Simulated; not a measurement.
**ZrH2Br: properties of a relaxed candidate**

The task, for ZrH2Br: see whether it has a gap, which orbitals make up the states near it and how charge is shared, tighten the relaxation, test it by its phonons and get its elastic tensor.

Program: an electronic-structure code. Level of theory: DFT PBE, scalar-relativistic, plane waves, PAW. These are calculated values, not measurements.

2 further runs of the same task are left out: 1 that didn't finish, 1 set aside as unsound or not needed.

## Step 1: The structure to begin with

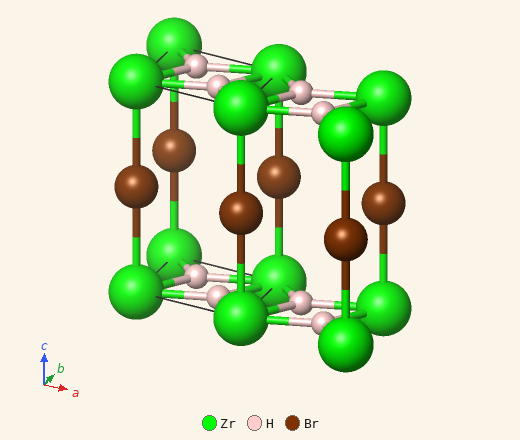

The starting structure, seen slightly off an axis (zirconium green, hydrogen pink, bromine brown). 2×1×1 cells are drawn. Atoms on the faces are drawn again on the opposite ones.

Structure file:

```cif
data_structure
_symmetry_space_group_name_H-M 'P 1'
_symmetry_Int_Tables_number 1
_cell_length_a 3.5777
_cell_length_b 3.5777
_cell_length_c 5.2671
_cell_angle_alpha 90.000
_cell_angle_beta 90.000
_cell_angle_gamma 120.000
_cell_volume 58.39
loop_
_atom_site_label
_atom_site_type_symbol
_atom_site_fract_x
_atom_site_fract_y
_atom_site_fract_z
_atom_site_occupancy
Zr1 Zr 0.00000 0.00000 0.00000 1
H1 H 0.33333 0.66667 0.99992 1
H2 H 0.66667 0.33333 0.00008 1
Br1 Br 0.00000 0.00000 0.50000 1
```

The cell was relaxed beforehand at this level, from a database cell with other species swapped in; it is a trial structure. At a tolerance of 0.05 Å it has space group P6/mmm (No. 191); it has 14.60 Å³/atom, an uncorrected energy of -0.60 eV/atom over the elements.

## Step 2: Static run: bands, density of states and charges

The input, input.yaml:

```yaml
crystal:
  lattice:
    - [3.5777071866, 0.0, 0.0]
    - [-1.7888535933, 3.0983853109, 0.0]
    - [0.0, 0.0, 5.2670729479]
  atoms:
    - { symbol: Zr, position: [0.0, 0.0, 0.0] }
    - { symbol: H, position: [0.3333333333, 0.6666666667, -7.61719e-05] }
    - { symbol: H, position: [0.6666666667, 0.3333333333, 1.0000761719] }
    - { symbol: Br, position: [0.0, 0.0, 0.5] }
basis:
  ecutwfc: 420
kpoints:
  mp_grid: { grid: [18, 18, 10] }
  band_path:
    path:
      - [[0.0, 0.0, 0.0], [0.5, 0.0, 0.0], [0.33333333, 0.33333333, 0.0], [0.0, 0.0, 0.0], [0.0, 0.0, 0.5], [0.5, 0.0, 0.5], [0.33333333, 0.33333333, 0.5], [0.0, 0.0, 0.5]]
      - [[0.5, 0.0, 0.5], [0.5, 0.0, 0.0]]
      - [[0.33333333, 0.33333333, 0.5], [0.33333333, 0.33333333, 0.0]]
    npoints: 14
hamiltonian:
  xc: pbe
scf:
  occupations: { method: gaussian, width: 0.1 }
  n_extra_bands: 10
output:
  forces: true
  stress: true
  eigenvalues: true
  populations: true
  dos: { projected: true, de: 0.02, nscf_kmesh: { grid: [22, 22, 12] } }
  bader: true
  write_density: true
  write_potential: true
  elf: true
  volumetric_format: npy
```

Command:

```sh
dft run input.yaml --threads 1 --pin off --max-ram 2560MiB --backend cpu --events-out ev --progress --plain --runs-dir out
```

Standard output:

```text
Warning: RAYON_NUM_THREADS=1 ignored (pool sized by the plan → 1); use --threads N
scf.n_extra_bands = 10 over 11 filled bands (N_el = 21.0): the run solves 21 bands
Engine: dft, x86_64-unknown-linux-gnu
Pseudopotentials: kind: paw
Pseudopotential: Zr, paw, valence charge 12, recommended cutoff 420 eV (normal), Zr.paw
Pseudopotential: H, paw, valence charge 1, recommended cutoff 420 eV (normal), H.paw
Pseudopotential: Br, paw, valence charge 7, recommended cutoff 420 eV (normal), Br.paw
Functional definition: PBE
  parameter kappa = 0.804
  parameter beta = 0.06672455060314922
  exchange = pbe_x(kappa = kappa, mu = beta*pi^2/3)
  correlation = pbe_c(beta = beta)
Crystal: 4 atoms, lattice volume = 58.386 Å³
Basis set: ecut = 420 eV, 1139 PW (Γ), exchange–correlation on 48×48×72 points (8 copies of the dense FFT grid, shifted against one another)
Bands: 21, of which v1, the nominal top of the filled ones, is band 11 counted from 1 (10 counted from 0)
Symmetry: 12 space group operations
Space group: P-3m1 (ITA 164), of the structure as read, at distance tolerance 3.9e-5 Å
k-points: 330 of 3240
Non-local potential: Zr, projectors of the file, l = 0: 3, l = 1: 2, l = 2: 2, l = 3: 2
Non-local potential: H, projectors of the file, l = 0: 2, l = 1: 1
Non-local potential: Br, projectors of the file, l = 0: 2, l = 1: 2, l = 2: 2
PAW form: soft (Blöchl's): semilocal exchange-correlation on the pseudo side does not see the compensation charge
PAW one-centre angular grid: Zr, 590 points (default); XC on 64 Gauss nodes
PAW one-centre angular grid: H, 110 points (default); XC on 64 Gauss nodes
PAW one-centre angular grid: Br, 110 points (default); XC on 64 Gauss nodes
Initial density: superposition of atomic densities (neutral atoms: chi_scale 0, normalization atom), corrected by the library's trained network
Initial wavefunctions: pseudopotential atomic-orbital guess
Functional: x = pbe(κ = 0.804, μ = 0.2195149727645171), c = pbe(β = 0.06672455060314922)
SCF iter   1: F=—  HF=-7001.171343 eV  |F-HF|=—  |Δ(HF+E_count)|=         —  Δρ=5.24e-3  dr2=3.02e-2  ethr=1.77e-3  ⟨swp⟩=5.8  Hψ=35962  notcnv=0  defer=242
preconditioner: auto → none  [metal: Δε(μ)=0.012 eV  Ē_g=12.144 eV  σ=0.100 eV  W_gap=0.07  n_scr=8 (ndim 8)  ℏωp=17.5 eV  f_vac=0.000  D(μ)=1.45/eV (n_scr^D=8)  sad-step TF]
SCF iter   2: F=—  HF=-7001.169545 eV  |F-HF|=—  |Δ(HF+E_count)|=   1.80e-3  Δρ=3.68e-3  dr2=2.12e-2  ethr=1.44e-4  ⟨swp⟩=1.1  Hψ=9591  notcnv=0  defer=395
SCF iter   3: F=—  HF=-7001.164763 eV  |F-HF|=—  |Δ(HF+E_count)|=   4.78e-3  Δρ=8.99e-4  dr2=8.51e-4  ethr=1.01e-4  ⟨swp⟩=2.2  Hψ=6629  notcnv=0  defer=395
SCF iter   4: F=—  HF=-7001.164470 eV  |F-HF|=—  |Δ(HF+E_count)|=   2.93e-4  Δρ=2.23e-4  dr2=2.39e-5  ethr=4.05e-6  ⟨swp⟩=2.3  Hψ=7980  notcnv=0  defer=395
SCF iter   5: F=—  HF=-7001.164451 eV  |F-HF|=—  |Δ(HF+E_count)|=   1.84e-5  Δρ=4.21e-5  dr2=8.47e-7  ethr=1.14e-7  ⟨swp⟩=2.4  Hψ=8742  notcnv=0  defer=430
SCF iter   6: F=-7001.164451 eV  HF=-7001.164451 eV  |F-HF|=4.51e-9  |Δ(HF+E_count)|=   5.66e-8  Δρ=8.03e-6  dr2=3.04e-8  ethr=4.76e-10  ⟨swp⟩=14.7  Hψ=51274  notcnv=0
SCF 1 converged in 6 iterations: F = -7001.164451 eV  dr2 = 3.04e-8
NSCF: frozen V_eff on 129 k-points
NSCF: frozen V_eff on 564 k-points
SCF converged after 6 iterations
Free energy (F): -7001.164451 eV
Harris-Foulkes:  -7001.164451 eV  (|F-HF|=4.51e-9)
Internal energy: -7001.157423 eV  (E = F + TS)
E sigma→0 (E₀):  -7001.160937 eV
Entropy (-TS):   -0.007028 eV (-1.757 meV/atom)
Fermi energy:    8.711499 eV
--- Per-component energies (eV) ---
  E_band       = -165.813942
  E_kinetic    = 494.219153
  E_local      = -1074.512298  (includes V_loc(G=0)·N_el)
  E_nonlocal   = 152.141414
  E_hartree    = 336.826447
  E_xc         = -444.767211
  E_vxc        = -318.646018  (∫ρ·V_xc dr)
  E_paw        = -5201.298199  (= ΣΔE_a)
  E_vpaw       = -92.666638  (= ΣTr[D̂ρ^β])
  E_aug_tail   = -0.002455  (compensation charges beyond the density's cutoff)
  E_ewald      = -1263.764273
  E_smearing   = -0.007028  (= −TS)
  E_closure    = 0.000000  (closes the sum)
  Σ components = -7001.164451   (vs F -7001.164451, Δ=0.00e0)
--- Forces (eV/Å), atoms counted from 1 ---
  atom   1  Zr    -0.00000000     0.00000000     0.00000000
  atom   2  H      0.00000000    -0.00000000     0.00013200
  atom   3  H     -0.00000000     0.00000000    -0.00013200
  atom   4  Br     0.00000000     0.00000000     0.00000000
  max |Σ_I F_I| component: 2.71e-20 eV/Å
--- Stress (GPa, compression-positive) ---
       -0.007642       0.000000       0.000000
        0.000000      -0.007642       0.000000
        0.000000       0.000000       0.020363
  P = ⅓ Tr σ = 0.0017 GPa (0.017 kbar)
--- Band table (eV; the first three rows and the last of 330) ---
  k-point 0: bands = ["-41.2682", "-19.4502", "-19.1029", "-19.1029", "-7.9168", "0.3104", "3.5387", "6.4862", "6.4862", "8.3331", "8.3331", "8.4220", "10.1210", "10.1210", "10.1340", "13.7363", "14.2561", "18.8163", "18.8163", "22.4795", "22.4795"]
  k-point 1: bands = ["-41.2682", "-19.4522", "-19.1028", "-19.1028", "-7.8893", "0.2889", "3.3986", "6.4470", "6.4470", "8.3352", "8.3352", "8.4233", "10.2173", "10.2173", "10.3666", "13.3400", "14.8335", "18.7220", "18.7220", "22.1839", "22.1839"]
  k-point 2: bands = ["-41.2682", "-19.4577", "-19.1027", "-19.1027", "-7.8160", "0.2255", "3.0738", "6.3509", "6.3509", "8.3409", "8.3409", "8.4264", "10.4704", "10.4704", "10.8705", "13.0988", "15.6767", "18.5053", "18.5053", "21.0197", "21.0197"]
  k-point 329: bands = ["-41.2373", "-19.4304", "-19.3270", "-19.3270", "-6.9855", "2.7527", "3.5605", "3.5605", "3.7455", "3.7455", "9.8277", "9.8277", "11.1620", "13.0844", "13.0844", "16.1609", "16.1609", "16.7737", "17.3399", "17.3399", "18.2840"]
--- Löwdin populations: 4 sites ---
  site symbol       q [e]
     0     Zr     11.4444
     1      H      1.1956
     2      H      1.1956
     3     Br      7.0909
  spilling = 0.003499 (of n_electrons = 21.000000)
--- Bader charges: 4 sites ---
  site symbol  charge [e]  shift [e]
     0     Zr      1.8184     0.0012
     1      H     -0.5921     0.0004
     2      H     -0.5921     0.0004
     3     Br     -0.6342     0.0004
  estimated error of the sums over rays = 3.5e-4 e
```

Wall time 35 s (1 thread of Intel Xeon 6975P-C (Granite Rapids), shared host); peak memory 0.75 GiB.

By site:

| atom | Löwdin electrons | Bader charge (e) | Bader volume (Å³) |
| --- | --- | --- | --- |
| Zr1 | 11.44 | +1.82 | 14.3 |
| H2 | 1.20 | -0.59 | 7.4 |
| H3 | 1.20 | -0.59 | 7.4 |
| Br4 | 7.09 | -0.63 | 29.3 |

bands.tsv at the labelled points (eV, zero at the Fermi level; the bands nearest the Fermi level):

```tsv
point	band 8	band 9	band 10	band 11	band 12	band 13	band 14	band 15
Γ	-2.23	-2.23	-0.38	-0.38	-0.29	1.41	1.41	1.42
M	-4.34	-3.76	-2.95	-1.39	0.88	1.58	2.54	4.88
K	-4.23	-3.90	-3.90	-0.62	-0.62	1.39	3.83	4.77
Γ	-2.23	-2.23	-0.38	-0.38	-0.29	1.41	1.41	1.42
A	-2.58	-2.58	-0.36	-0.36	-0.28	2.45	2.45	2.46
L	-5.66	-4.69	-3.29	0.57	2.08	2.55	3.59	4.69
H	-5.15	-4.97	-4.97	1.12	1.12	2.45	4.37	4.37
A	-2.58	-2.58	-0.36	-0.36	-0.28	2.45	2.45	2.46
L	-5.66	-4.69	-3.29	0.57	2.08	2.55	3.59	4.69
M	-4.34	-3.76	-2.95	-1.39	0.88	1.58	2.54	4.88
H	-5.15	-4.97	-4.97	1.12	1.12	2.45	4.37	4.37
K	-4.23	-3.90	-3.90	-0.62	-0.62	1.39	3.83	4.77
```

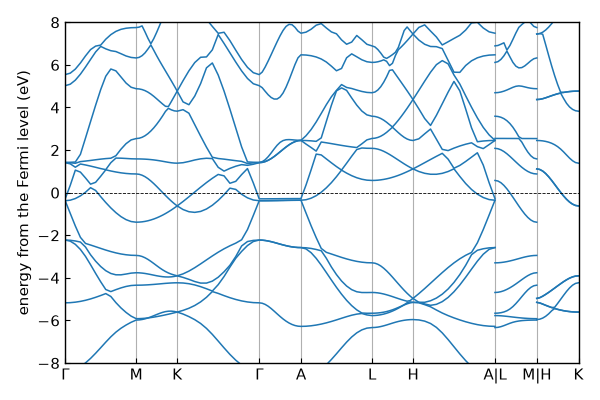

Bands along the path. Deeper bands lie below the window drawn.

Counts of states by energy window (eV from the Fermi level), total and by projection:

```csv
from,to,total,Zr 5s,Zr 4d,H 1s,Br 4p
-8,-7,0.45,0.11,0.05,0.23,0.04
-7,-6,1.06,0.13,0.20,0.42,0.26
-6,-5,2.81,0.03,0.74,0.54,1.45
-5,-4,2.48,0.01,0.50,0.64,1.26
-4,-3,1.93,0.00,0.32,0.24,1.34
-3,-2,1.02,0.00,0.13,0.07,0.80
-2,-1,0.16,0.00,0.13,0.03,0.00
-1,0,0.88,0.00,0.80,0.01,0.05
0,1,1.82,0.00,1.59,0.02,0.16
1,2,2.44,0.02,2.08,0.05,0.15
2,3,1.77,0.06,1.36,0.11,0.10
3,4,0.99,0.06,0.59,0.14,0.07
4,5,0.81,0.17,0.24,0.13,0.04
5,6,1.68,0.29,0.34,0.27,0.04
```

Below -8 eV lie 10 or so more states.

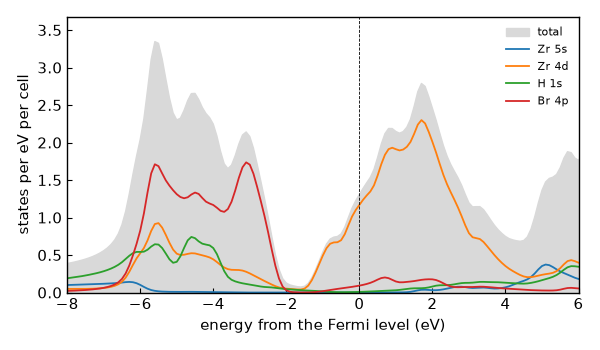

Total and projected density of states, smoothed over about 0.40 eV.

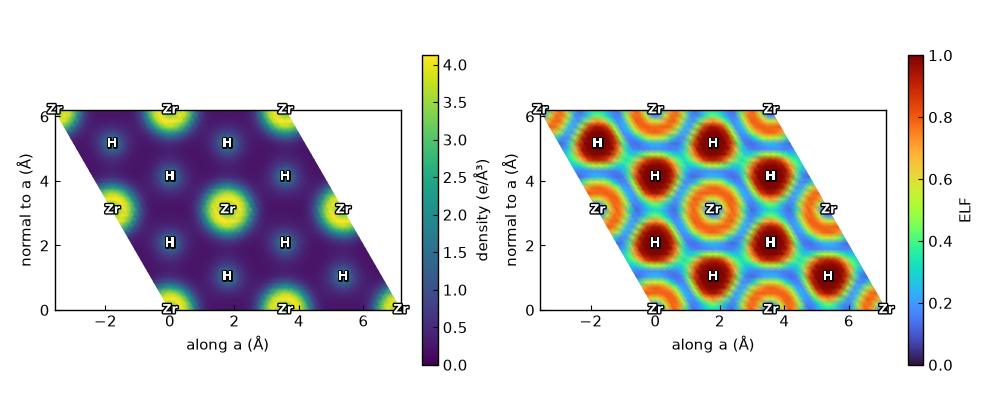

Density (left) and ELF (right) in a lattice plane of the grid's cell (edges 3.58 and 3.58 Å, at 0.000 of the third edge), which holds Zr and H. Only atoms in the plane are labelled. Both are smooth fields of the valence electrons: close to the nuclei they are not physical.

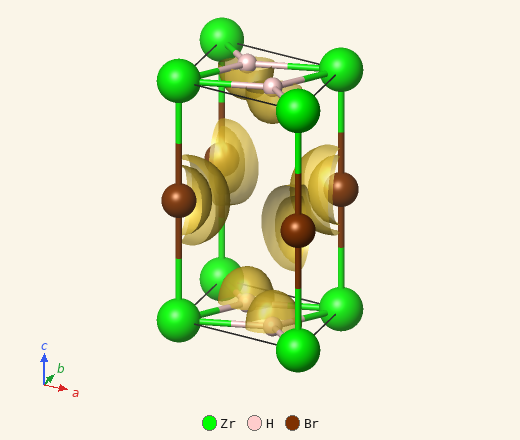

Surface of ELF = 0.83, drawn in one cell.

Outside the cores ELF peaks at 1.00 at H; 0.89 in the shell around Br, 0.9 Å from Br.

[end of part 1 of 3]
